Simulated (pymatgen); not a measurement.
# Diffraction lines of BaRu₄Sb₁₂

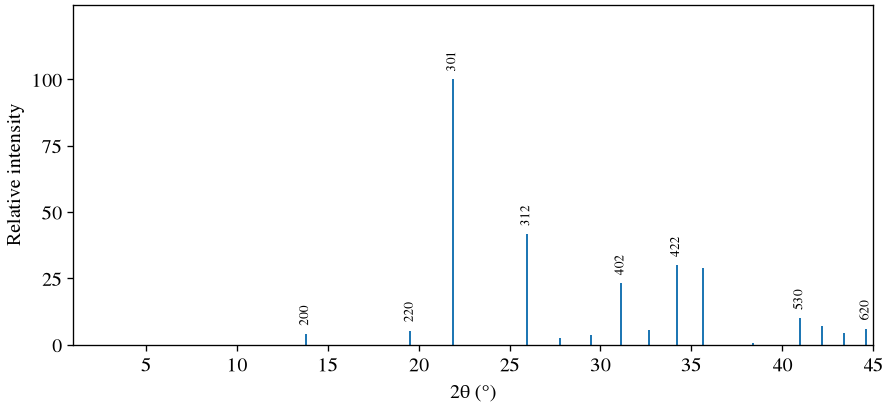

BaRu₄Sb₁₂ in the cubic space group Im3̄; a = 9.381 Å (computed by DFT). The X-ray powder pattern was calculated from the crystal structure from 1° to 45° for X-rays of 1.126 Å (kinematic theory, neutral, spherical atoms, B factors of 0.9 to 1.1 Å²). Lines under 0.5 % of the strongest are left out.

The strongest line is (301) at 2θ = 21.88°, which by Bragg's law belongs to a spacing of 2.966 Å. The next strongest, (312) at 25.95°, reaches 42 % of it. For every line h + k + l is even: the cell is body-centred, and the other reflections cancel. In a cubic cell a = d√(h² + k² + l²); (402) at 31.14° has d = 2.0976 Å and so gives a = 2.0976 × √20 = 9.381 Å. The first line, (200) at 13.79°, comes from the widest-spaced planes that reflect noticeably, 4.690 Å apart.

The nine strongest lines:

| 2θ (°) | d (Å) | hkl | planes | relative intensity |
| --- | --- | --- | --- | --- |
| 21.88 | 2.966 | 301 | 24 | 100 |
| 25.95 | 2.507 | 312 | 48 | 42 |
| 31.14 | 2.098 | 402 | 24 | 23 |
| 32.70 | 2.000 | 332 | 24 | 6 |
| 34.20 | 1.915 | 422 | 24 | 30 |
| 35.64 | 1.840 | 431 | 72 | 29 |
| 40.97 | 1.609 | 530 | 48 | 10 |
| 42.21 | 1.563 | 600 | 30 | 7 |
| 44.62 | 1.483 | 620 | 24 | 6 |

The run (pymatgen, X-ray powder pattern, BaSb12Ru4) took 1.8 s on 1 thread of Arm Neoverse V2, shared host.
